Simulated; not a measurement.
**The interstitial Mg_i (void) in LiF (Fm-3m) at charge 0**

How does the lattice of LiF (Fm-3m) respond to Mg_i (void) at charge 0, and which states lie at the filling edge? The model is a cell of 54 host atoms with 1 Mg put in.

Main program and level: unnamed code; plane-wave PAW DFT, PBEsol; relaxation and single points of a defect supercell.

## Step 1: Set-up

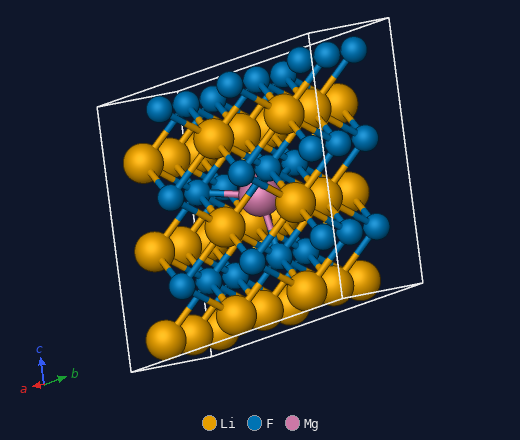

The cell as given, slightly off an axis (lithium orange, fluorine blue, magnesium pink). Bonds to atoms that aren't drawn are left out.

The cell holds 55 atoms: 27 Li, 27 F and 1 Mg. Cell: a = 8.499 Å, b = 8.499 Å, c = 8.499 Å, α = 60.0°, β = 60.0°, γ = 60.0°. It derives from LiF (space group Fm-3m). Nearest the centre at fractional (0.083, 0.750, 0.750): Mg55 at 0.00 Å, Li17 at 1.73 Å, F54 at 1.73 Å, F16 at 1.73 Å, F12 at 1.73 Å, Li5 at 1.73 Å, Li13 at 1.73 Å, Li35 at 1.73 Å.

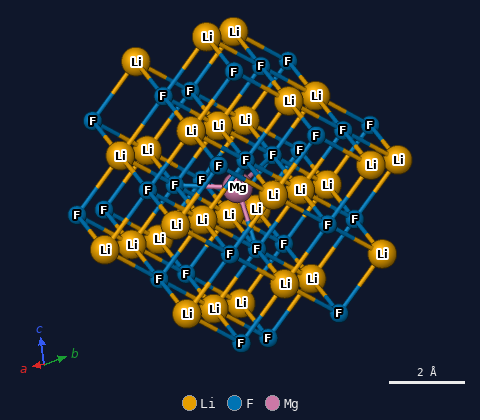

The atoms within 5 Å of the centre.

The host's dielectric constants go in as inputs: 2.09 for the electrons alone, 9.46 with the ions, from a response run on this crystal (DFPT, PBEsol) at that run's own cell.

The cell's shortest repeat is 8.5 Å.

## Step 2: Relaxing the atoms, PBEsol

Random displacements of about 0.05 Å break the site symmetry at the start, so that the relaxation can reach a distorted minimum if there is one. Forces are taken at one point at (¼, ¼, ¼).

File q0.relax/input.yaml:

```yaml
crystal:
  lattice:
    - [0.0, 6.00988155, 6.00988155]
    - [6.00988155, 0.0, 6.00988155]
    - [6.00988155, 6.00988155, 0.0]
  atoms:
    - { symbol: Li, position: [0.0, 0.0, 0.0] }
    - { symbol: F, position: [0.16666667, 0.16666667, 0.16666667] }
    - { symbol: Li, position: [0.0, 0.0, 0.33333333] }
    - { symbol: F, position: [0.16666667, 0.16666667, 0.5] }
    - { symbol: Li, position: [0.0, 0.0, 0.66666667] }
    - { symbol: F, position: [0.16666667, 0.16666667, 0.83333333] }
    - { symbol: Li, position: [0.0, 0.33333333, 0.0] }
    - { symbol: F, position: [0.16666667, 0.5, 0.16666667] }
    - { symbol: Li, position: [0.0, 0.33333333, 0.33333333] }
    - { symbol: F, position: [0.16666667, 0.5, 0.5] }
    - { symbol: Li, position: [0.0, 0.33333333, 0.66666667] }
    - { symbol: F, position: [0.16666667, 0.5, 0.83333333] }
    - { symbol: Li, position: [0.0, 0.66666667, 0.0] }
    - { symbol: F, position: [0.16666667, 0.83333333, 0.16666667] }
    - { symbol: Li, position: [0.0, 0.66666667, 0.33333333] }
    - { symbol: F, position: [0.16666667, 0.83333333, 0.5] }
    - { symbol: Li, position: [0.0, 0.66666667, 0.66666667] }
    - { symbol: F, position: [0.16666667, 0.83333333, 0.83333333] }
    - { symbol: Li, position: [0.33333333, 0.0, 0.0] }
    - { symbol: F, position: [0.5, 0.16666667, 0.16666667] }
    - { symbol: Li, position: [0.33333333, 0.0, 0.33333333] }
    - { symbol: F, position: [0.5, 0.16666667, 0.5] }
    - { symbol: Li, position: [0.33333333, 0.0, 0.66666667] }
    - { symbol: F, position: [0.5, 0.16666667, 0.83333333] }
    - { symbol: Li, position: [0.33333333, 0.33333333, 0.0] }
    - { symbol: F, position: [0.5, 0.5, 0.16666667] }
    - { symbol: Li, position: [0.33333333, 0.33333333, 0.33333333] }
    - { symbol: F, position: [0.5, 0.5, 0.5] }
    - { symbol: Li, position: [0.33333333, 0.33333333, 0.66666667] }
    - { symbol: F, position: [0.5, 0.5, 0.83333333] }
    - { symbol: Li, position: [0.33333333, 0.66666667, 0.0] }
    - { symbol: F, position: [0.5, 0.83333333, 0.16666667] }
    - { symbol: Li, position: [0.33333333, 0.66666667, 0.33333333] }
    - { symbol: F, position: [0.5, 0.83333333, 0.5] }
    - { symbol: Li, position: [0.33333333, 0.66666667, 0.66666667] }
    - { symbol: F, position: [0.5, 0.83333333, 0.83333333] }
    - { symbol: Li, position: [0.66666667, 0.0, 0.0] }
    - { symbol: F, position: [0.83333333, 0.16666667, 0.16666667] }
    - { symbol: Li, position: [0.66666667, 0.0, 0.33333333] }
    - { symbol: F, position: [0.83333333, 0.16666667, 0.5] }
    - { symbol: Li, position: [0.66666667, 0.0, 0.66666667] }
    - { symbol: F, position: [0.83333333, 0.16666667, 0.83333333] }
    - { symbol: Li, position: [0.66666667, 0.33333333, 0.0] }
    - { symbol: F, position: [0.83333333, 0.5, 0.16666667] }
    - { symbol: Li, position: [0.66666667, 0.33333333, 0.33333333] }
    - { symbol: F, position: [0.83333333, 0.5, 0.5] }
    - { symbol: Li, position: [0.66666667, 0.33333333, 0.66666667] }
    - { symbol: F, position: [0.83333333, 0.5, 0.83333333] }
    - { symbol: Li, position: [0.66666667, 0.66666667, 0.0] }
    - { symbol: F, position: [0.83333333, 0.83333333, 0.16666667] }
    - { symbol: Li, position: [0.66666667, 0.66666667, 0.33333333] }
    - { symbol: F, position: [0.83333333, 0.83333333, 0.5] }
    - { symbol: Li, position: [0.66666667, 0.66666667, 0.66666667] }
    - { symbol: F, position: [0.83333333, 0.83333333, 0.83333333] }
    - { symbol: Mg, position: [0.083333, 0.75, 0.75] }
  host:
    repeats: [3, 3, 3]
    atoms:
      - { symbol: Li, position: [0.0, 0.0, 0.0] }
      - { symbol: F, position: [0.5, 0.5, 0.5] }
basis:
  ecutwfc: 420
  xc_grid: 2
hamiltonian:
  xc: pbesol
  pseudopotentials: { kind: paw, paw: { folder: soft_1 }, xc_functional: pbe }
kpoints:
  mp_grid: { grid: [1, 1, 1], shift: [0.25, 0.25, 0.25] }
scf:
  occupations: { method: fixed }
  max_iter: 60
output:
  forces: true
  charged_corrections:
    epsilon: 2.09
    static_epsilon: 9.46
    defect_position: [0.083333, 0.75, 0.75]
relax:
  f_tol: 0.02
  max_steps: 80
  random_displacement: { amplitude: 0.05, seed: 1391 }
checkpoint:
  write: "../q0.relax.run"
  compress: false
  write_wavefunctions: true
  write_every: 100000
```

On the command line:

```
$ dft run input.yaml --threads 4 --pin off --max-ram 7536MiB --backend cpu --events-out ev --progress --plain --runs-dir out
```

Numbers of over 12 decimals in the logs are rounded to 6 here.

The program printed:

```text
[... repeated set-up lines and file paths are left out, and long positions are rounded to six places ...]
Engine: dft, aarch64-unknown-linux-gnu
Pseudopotentials: kind: paw
Pseudopotential: Li, paw, valence charge 3, recommended cutoff 420 eV (normal), soft_1/Li.paw
Pseudopotential: F, paw, valence charge 7, recommended cutoff 420 eV (normal), soft_1/F.paw
Pseudopotential: Mg, paw, valence charge 10, recommended cutoff 420 eV (normal), soft_1/Mg.paw
Functional definition: PBEsol
  exchange = pbesol_x
  correlation = pbesol_c
Crystal: 55 atoms, lattice volume = 434.138 Å³
Basis set: ecut = 420 eV, 8441 PW (Γ), exchange–correlation on 120×120×120 points (8 copies of the dense FFT grid, shifted against one another)
Bands: 195, of which v1, the nominal top of the filled ones, is band 140 counted from 1 (139 counted from 0)
Symmetry: 1 space group operations
k-points: 1
Non-local potential: Li, projectors of the file, l = 0: 3, l = 1: 2, l = 2: 1
Non-local potential: F, projectors of the file, l = 0: 2, l = 1: 2, l = 2: 1
Non-local potential: Mg, projectors of the file, l = 0: 3, l = 1: 2, l = 2: 1
PAW form: soft (Blöchl's): semilocal exchange-correlation on the pseudo side does not see the compensation charge
PAW frozen core: F, regenerated for the run's functional, and the local potential with it (the file was generated under x = pbe(κ = 0.804, μ = 0.219515), c = pbe(β = 0.066725))
PAW frozen core: Mg, regenerated for the run's functional, and the local potential with it (the file was generated under x = pbe(κ = 0.804, μ = 0.219515), c = pbe(β = 0.066725))
PAW one-centre angular grid: Li, 110 points (default); XC on 64 Gauss nodes
PAW one-centre angular grid: F, 110 points (default); XC on 64 Gauss nodes
PAW one-centre angular grid: Mg, 110 points (default); XC on 64 Gauss nodes
Initial density: superposition of atomic densities (chi_scale 0.1, normalization cell, long waves kept (reshape's long-wave potential 0.61 eV rms))
Initial wavefunctions: pseudopotential atomic-orbital guess
Functional: x = pbesol(κ = 0.804, μ = 0.123457), c = pbesol(β = 0.046)
SCF iter   1: F=—  HF=-29079.093655 eV  |F-HF|=—  |Δ(HF+E_count)|=         —  Δρ=8.78e-2  dr2=3.94e1  ethr=3.10e-3  ⟨swp⟩=5.0  Hψ=670  notcnv=0  defer=52
preconditioner: auto → Resta (q_TF=auto, 2.536 Å⁻¹)  ε∞=3.0  [insulator: Δε(μ)=2.217 eV  Ē_g=18.486 eV  n_scr=112 (ndim 8)  ℏωp=25.8 eV  f_vac=0.000  ε∞_Penn≈3.0]
SCF iter   2: F=—  HF=-29071.439413 eV  |F-HF|=—  |Δ(HF+E_count)|=    7.65e0  Δρ=3.98e-2  dr2=6.29e0  ethr=3.10e-3  ⟨swp⟩=4.0  Hψ=354  notcnv=0  defer=51
SCF iter   3: F=—  HF=-29071.255637 eV  |F-HF|=—  |Δ(HF+E_count)|=   1.84e-1  Δρ=1.51e-2  dr2=6.03e-1  ethr=2.25e-3  ⟨swp⟩=2.0  Hψ=331  notcnv=0  defer=51
SCF iter   4: F=—  HF=-29071.270153 eV  |F-HF|=—  |Δ(HF+E_count)|=   1.45e-2  Δρ=5.11e-3  dr2=8.47e-2  ethr=2.15e-4  ⟨swp⟩=2.0  Hψ=346  notcnv=0  defer=52
SCF iter   5: F=—  HF=-29071.288617 eV  |F-HF|=—  |Δ(HF+E_count)|=   1.85e-2  Δρ=1.19e-3  dr2=4.10e-3  ethr=3.02e-5  ⟨swp⟩=3.0  Hψ=292  notcnv=0  defer=53
SCF iter   6: F=—  HF=-29071.289895 eV  |F-HF|=—  |Δ(HF+E_count)|=   1.28e-3  Δρ=5.67e-4  dr2=9.20e-4  ethr=1.46e-6  ⟨swp⟩=2.0  Hψ=258  notcnv=0  defer=53
SCF iter   7: F=—  HF=-29071.290080 eV  |F-HF|=—  |Δ(HF+E_count)|=   1.85e-4  Δρ=1.96e-4  dr2=1.21e-4  ethr=3.29e-7  ⟨swp⟩=2.0  Hψ=258  notcnv=0  defer=53
SCF iter   8: F=-29071.290096 eV  HF=-29071.290096 eV  |F-HF|=4.41e-7  |Δ(HF+E_count)|=   1.59e-5  Δρ=4.55e-5  dr2=6.97e-6  ethr=3.57e-9  ⟨swp⟩=2.0  Hψ=674  notcnv=0
SCF 1 converged in 8 iterations: F = -29071.290096 eV  dr2 = 6.97e-6
  greatest PAW one-centre occupation: 1.002 electrons in one spin orbital (limit 2), on the Mg atom at site 54 (counted from 0), in its partial waves of l = 1
relax step   1: F+E_penalty+E_count = -29071.29009629 eV  Δ(F+E_penalty+E_count) = +0.000e0 eV  max|allowed force component| = 4.244e0 eV/Å  Δτ_max = 0.0000 Å  (8 SCF iters, dr2 threshold 1.00e-5 eV, accepted)
[... the SCF cycles and remarks between the steps are left out from here to the last step ...]
relax step   2: F+E_penalty+E_count = -29074.07844824 eV  Δ(F+E_penalty+E_count) = -2.788e0 eV  max|allowed force component| = 3.357e0 eV/Å  Δτ_max = 0.0904 Å  (5 SCF iters, dr2 threshold 1.00e-4 eV, accepted)
relax step   3: F+E_penalty+E_count = -29077.73737362 eV  Δ(F+E_penalty+E_count) = -3.659e0 eV  max|allowed force component| = 1.998e0 eV/Å  Δτ_max = 0.2000 Å  (6 SCF iters, dr2 threshold 1.00e-4 eV, accepted)
relax step   4: F+E_penalty+E_count = -29079.83601310 eV  Δ(F+E_penalty+E_count) = -2.099e0 eV  max|allowed force component| = 8.235e-1 eV/Å  Δτ_max = 0.1983 Å  (6 SCF iters, dr2 threshold 1.00e-4 eV, accepted)
relax step   5: F+E_penalty+E_count = -29080.48624138 eV  Δ(F+E_penalty+E_count) = -6.502e-1 eV  max|allowed force component| = 3.239e-1 eV/Å  Δτ_max = 0.2000 Å  (6 SCF iters, dr2 threshold 1.00e-4 eV, accepted)
relax step   6: F+E_penalty+E_count = -29080.69753662 eV  Δ(F+E_penalty+E_count) = -2.113e-1 eV  max|allowed force component| = 2.962e-1 eV/Å  Δτ_max = 0.2000 Å  (7 SCF iters, dr2 threshold 1.62e-5 eV, accepted)
relax step   7: F+E_penalty+E_count = -29080.88701295 eV  Δ(F+E_penalty+E_count) = -1.895e-1 eV  max|allowed force component| = 2.979e-1 eV/Å  Δτ_max = 0.2000 Å  (7 SCF iters, dr2 threshold 1.36e-5 eV, accepted)
relax step   8: F+E_penalty+E_count = -29081.03184886 eV  Δ(F+E_penalty+E_count) = -1.448e-1 eV  max|allowed force component| = 2.135e-1 eV/Å  Δτ_max = 0.2000 Å  (6 SCF iters, dr2 threshold 7.42e-5 eV, accepted)
relax step   9: F+E_penalty+E_count = -29081.06330254 eV  Δ(F+E_penalty+E_count) = -3.145e-2 eV  max|allowed force component| = 2.403e-1 eV/Å  Δτ_max = 0.1072 Å  (6 SCF iters, dr2 threshold 2.34e-5 eV, accepted)
relax step  10: F+E_penalty+E_count = -29081.09067759 eV  Δ(F+E_penalty+E_count) = -2.738e-2 eV  max|allowed force component| = 1.131e-1 eV/Å  Δτ_max = 0.0480 Å  (5 SCF iters, dr2 threshold 2.97e-5 eV, accepted)
relax step  11: F+E_penalty+E_count = -29081.10690176 eV  Δ(F+E_penalty+E_count) = -1.622e-2 eV  max|allowed force component| = 4.385e-1 eV/Å  Δτ_max = 0.1907 Å  (8 SCF iters, dr2 threshold 2.83e-6 eV, accepted)
relax step  12: F+E_penalty+E_count = -29081.13041765 eV  Δ(F+E_penalty+E_count) = -2.352e-2 eV  max|allowed force component| = 1.139e-1 eV/Å  Δτ_max = 0.0292 Å  (5 SCF iters, dr2 threshold 4.26e-5 eV, accepted)
relax step  13: F+E_penalty+E_count = -29081.11542680 eV  Δ(F+E_penalty+E_count) = +1.499e-2 eV  max|allowed force component| = 2.958e-1 eV/Å  Δτ_max = 0.2000 Å  (8 SCF iters, dr2 threshold 8.77e-7 eV, rejected (line search))
relax step  14: F+E_penalty+E_count = -29081.15657076 eV  Δ(F+E_penalty+E_count) = -2.615e-2 eV  max|allowed force component| = 5.682e-2 eV/Å  Δτ_max = 0.0966 Å  (8 SCF iters, accepted)
relax step  15: F+E_penalty+E_count = -29081.17035965 eV  Δ(F+E_penalty+E_count) = -1.379e-2 eV  max|allowed force component| = 4.866e-2 eV/Å  Δτ_max = 0.1000 Å  (8 SCF iters, accepted)
relax step  16: F+E_penalty+E_count = -29081.17181412 eV  Δ(F+E_penalty+E_count) = -1.454e-3 eV  max|allowed force component| = 4.744e-2 eV/Å  Δτ_max = 0.0412 Å  (7 SCF iters, dr2 threshold 5.89e-7 eV, accepted)
relax step  17: F+E_penalty+E_count = -29081.17382001 eV  Δ(F+E_penalty+E_count) = -2.006e-3 eV  max|allowed force component| = 2.167e-2 eV/Å  Δτ_max = 0.0178 Å  (5 SCF iters, dr2 threshold 1.65e-6 eV, accepted)
relax step  18: F+E_penalty+E_count = -29081.17677492 eV  Δ(F+E_penalty+E_count) = -2.955e-3 eV  max|allowed force component| = 1.917e-2 eV/Å  Δτ_max = 0.0499 Å  (8 SCF iters, accepted)
SCF iter   1: F=—  HF=-29081.183310 eV  |F-HF|=—  |Δ(HF+E_count)|=         —  Δρ=2.34e-3  dr2=3.32e-2  ethr=1.20e-4  ⟨swp⟩=5.0  Hψ=361  notcnv=0  defer=52
SCF iter   2: F=—  HF=-29081.177023 eV  |F-HF|=—  |Δ(HF+E_count)|=   6.29e-3  Δρ=1.11e-3  dr2=4.22e-3  ethr=1.18e-5  ⟨swp⟩=2.0  Hψ=317  notcnv=0  defer=53
SCF iter   3: F=—  HF=-29081.176411 eV  |F-HF|=—  |Δ(HF+E_count)|=   6.13e-4  Δρ=3.92e-4  dr2=4.29e-4  ethr=1.51e-6  ⟨swp⟩=2.0  Hψ=262  notcnv=0  defer=51
SCF iter   4: F=—  HF=-29081.176358 eV  |F-HF|=—  |Δ(HF+E_count)|=   5.23e-5  Δρ=1.12e-4  dr2=4.46e-5  ethr=1.53e-7  ⟨swp⟩=2.0  Hψ=260  notcnv=0  defer=48
SCF iter   5: F=—  HF=-29081.176972 eV  |F-HF|=—  |Δ(HF+E_count)|=   6.14e-4  Δρ=2.45e-5  dr2=2.41e-6  ethr=1.59e-8  ⟨swp⟩=2.0  Hψ=286  notcnv=0  defer=47
SCF iter   6: F=—  HF=-29081.176972 eV  |F-HF|=—  |Δ(HF+E_count)|=   7.06e-9  Δρ=1.76e-5  dr2=8.09e-7  ethr=8.60e-10  ⟨swp⟩=2.0  Hψ=285  notcnv=0  defer=47
SCF iter   7: F=-29081.176972 eV  HF=-29081.176972 eV  |F-HF|=8.93e-9  |Δ(HF+E_count)|=   2.00e-7  Δρ=2.82e-6  dr2=2.32e-8  ethr=3.57e-11  ⟨swp⟩=3.0  Hψ=620  notcnv=0
SCF 19 converged in 7 iterations: F = -29081.176972 eV  dr2 = 2.32e-8
relax step  19: F+E_penalty+E_count = -29081.17697220 eV  Δ(F+E_penalty+E_count) = -1.973e-4 eV  max|allowed force component| = 1.278e-2 eV/Å  Δτ_max = 0.0245 Å  (7 SCF iters, accepted)
NSCF: frozen V_eff on 1 k-points
the band table was solved once a step of the walk had ended and its energy, with any forces and stress, was formed, with the checks that follow a solve (905 applications of the Hamiltonian). They found nothing against the state; [...]
SCF converged after 7 iterations
Free energy (F): -29081.176972 eV
Harris-Foulkes:  -29081.176972 eV  (|F-HF|=8.93e-9)
Internal energy: -29081.176972 eV  (E = F + TS)
E sigma→0 (E₀):  -29081.176972 eV
Fermi energy:    8.546163 eV
--- Per-component energies (eV) ---
  E_band       = -3383.596943
  E_kinetic    = 5919.185197
  E_local      = -19028.638271  (includes V_loc(G=0)·N_el)
  E_nonlocal   = 2041.996471
  E_hartree    = 6589.906226
  E_xc         = -2350.755664
  E_vxc        = -3037.571540  (∫ρ·V_xc dr)
  E_paw        = -6257.064260  (= ΣΔE_a)
  E_vpaw       = -2458.407276  (= ΣTr[D̂ρ^β])
  E_aug_tail   = 0.025741  (compensation charges beyond the density's cutoff)
  E_ewald      = -15997.037225
  E_core_change = 1.204814  (= ΣΔE_core)
  E_smearing   = -0.000000  (= −TS)
  E_closure    = 0.000000  (closes the sum)
  Σ components = -29081.176972   (vs F -29081.176972, Δ=0.00e0)
--- Forces (eV/Å), atoms counted from 1 ---
  atom   1  Li     0.01242503    -0.00162554    -0.00141689
  atom   2  F      0.00187779     0.00412836     0.00452850
  [... 2 atoms left out ...]
  atom   5  Li     0.00542153    -0.00508018     0.00434439
  [... 6 atoms left out ...]
  atom  12  F      0.00039973    -0.01038099    -0.00430611
  atom  13  Li     0.00538165     0.00416819    -0.00536173
  [... 2 atoms left out ...]
  atom  16  F      0.00017229    -0.00423934    -0.01079947
  atom  17  Li    -0.00027773    -0.00199650    -0.00210452
  atom  18  F     -0.00174615    -0.00012553    -0.00073485
  [... 16 atoms left out ...]
  atom  35  Li    -0.00252679     0.00415798     0.00450894
  [... 12 atoms left out ...]
  atom  48  F      0.00412075     0.00279065     0.00492842
  [... 5 atoms left out ...]
  atom  54  F     -0.00655799     0.00229204     0.00267329
  atom  55  Mg     0.00287828     0.00183789     0.00196989
  max |Σ_I F_I| component: 9.72e-5 eV/Å
--- Band table (eV) ---
  k-point 0: bands = ["-67.5173", "-39.0243", "-38.9853", "-38.9851", [... 187 left out ...] "18.7575", "18.8419", "18.8452", "18.9908"]
--- Relaxed structure (19 steps of the walk, 18 accepted, 0 SCFs on fresh bases) ---
  F+E_penalty+E_count = -29081.17697220 eV   max|allowed force component| = 1.278e-2 eV/Å
  atoms:
    - { symbol: Li, position: [0.000569, 0.002977, 0.004532] }
    - { symbol: F, position: [0.167981, 0.168625, 0.170181] }
    [... 2 atoms left out ...]
    - { symbol: Li, position: [-0.001204, 0.025103, 0.667138] }
    [... 6 atoms left out ...]
    - { symbol: F, position: [0.191843, 0.498402, 0.859654] }
    - { symbol: Li, position: [-0.001195, 0.665612, 0.026632] }
    [... 2 atoms left out ...]
    - { symbol: F, position: [0.191841, 0.858125, 0.499958] }
    - { symbol: Li, position: [-0.077097, 0.589747, 0.591292] }
    - { symbol: F, position: [0.171538, 0.838411, 0.839952] }
    [... 16 atoms left out ...]
    - { symbol: Li, position: [0.358427, 0.665397, 0.666953] }
    [... 12 atoms left out ...]
    - { symbol: F, position: [0.808337, 0.474665, 0.842430] }
    [... 5 atoms left out ...]
    - { symbol: F, position: [0.831426, 0.858408, 0.860000] }
    - { symbol: Mg, position: [0.031430, 0.698404, 0.699932] }
```

Wall time 53 s (4 threads of Arm Neoverse V2, shared host); peak memory 0.81 GiB.

Relaxation path:

```
step  energy less that of the first step (eV)  largest force component (eV/Å)
   1                                   0.0000                          4.2444
   2                                  -2.7884                          3.3572
   3                                  -6.4473                          1.9975
   4                                  -8.5459                          0.8235
   5                                  -9.1961                          0.3239
   6                                  -9.4074                          0.2962
   7                                  -9.5969                          0.2979
   8                                  -9.7418                          0.2135
   9                                  -9.7732                          0.2403
  10                                  -9.8006                          0.1131
  11                                  -9.8168                          0.4385
  12                                  -9.8403                          0.1139
  13                                  -9.8253                          0.2958
  14                                  -9.8665                          0.0568
  15                                  -9.8803                          0.0487
  16                                  -9.8817                          0.0474
  17                                  -9.8837                          0.0217
  18                                  -9.8867                          0.0192
  19                                  -9.8869                          0.0128
```

Relaxation step 13 was tried and not accepted.

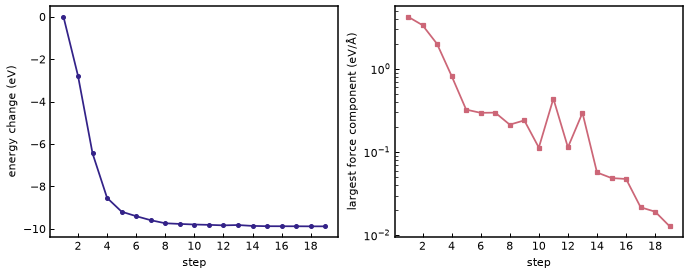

Energy and largest force along the relaxation.

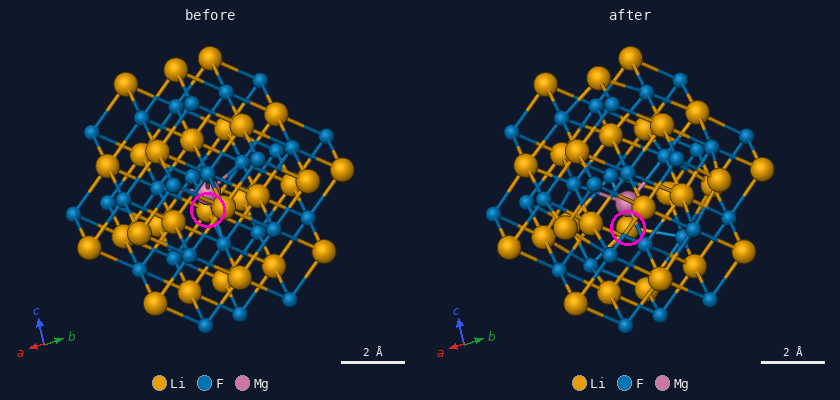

Before and after: the atoms that start within 5 Å of the centre. Li17, which moves most, is ringed if it is among them.

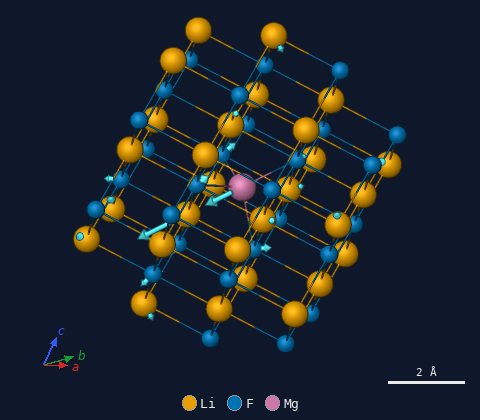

Displacements in the relaxation from the typed sites near the centre, scaled, the mean shift taken out; the longest in the cell stands for 1.59 Å.

The atoms that moved most (Å, from the sites as typed, ahead of the random displacement, the mean shift of all atoms taken out):

```
atom      dx      dy      dz  length
Li17  -0.916  -0.917  -0.917   1.587
Mg55  -0.612  -0.613  -0.613   1.061
 F16   0.148   0.151   0.309   0.374
 F54   0.310   0.148   0.148   0.374
 F12   0.148   0.309   0.151   0.374
 F52  -0.099  -0.294  -0.096   0.324
 F48  -0.099  -0.096  -0.293   0.324
 F10  -0.290  -0.095  -0.095   0.319
```

The largest force component ends at 0.0128 eV/Å, within the tolerance of 0.02 eV/Å. The energy fell by 9.89 eV, counted from the randomly displaced start.

Neighbours of Mg55 at the end:

```
atom  distance (Å)
 F54         1.953
 F16         1.954
 F12         1.954
Li17         2.261
 Li5         2.529
Li13         2.529
Li35         2.530
 F10         2.769
 F48         2.772
 F52         2.772
```

(Part 1 of 2 ends here.)

[Logs are printed without paths, hosts, clocks, repeated set-up lines and the standing remarks that a program may print on its own settings, such as how far it seeks lower states.]

[Hosts, paths, dates, database ids (printed as entryN), source tags and the programs' standing remarks are cut or masked in the printed files.]

[A defect's name tells the site on which it was built; relaxed atoms can leave that site.]

[For some hosts the program warned that the k-mesh of the response run may be too coarse for force constants and the static dielectric constant; such warnings are not shown here.]
